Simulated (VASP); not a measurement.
# MgH₂: electron bands, by element

MgH₂ (space group P4₂/mnm, No. 136); a = 4.482 Å and c = 3.007 Å. Calculated in VASP with the AM05 functional (5 × 5 × 7 k-points). The size of the dots shows how much of each state lies on each element, as shares of the weight projected on atoms.

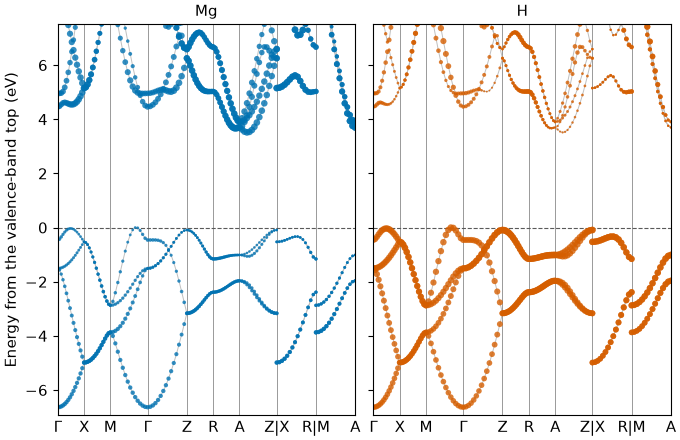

At the valence-band top, between Γ and M (about 33 % of the way from Γ), 85 % of the weight lies on H and 15 % on Mg. At the conduction-band bottom, between A and Z (about 20 % of the way from A), 90 % of the weight lies on Mg and 10 % on H. On the lines shown, the highest filled state is between Γ and M (about 33 % of the way from Γ), the lowest empty one between A and Z (about 20 % of the way from A). The gap between them is 3.51 eV and indirect; the smallest vertical gap is 4.42 eV, between A and Z (about 27 % of the way from A). Gaps from AM05 tend to fall short of measured ones, often by a third or more.

The run (VASP, SCF and bands, AM05, MgH2, 6 atoms, k-mesh 5×5×7, cutoff 400 eV) took 9.8 s on 4 MPI ranks of Intel Xeon Platinum 8559C (Emerald Rapids), shared host.
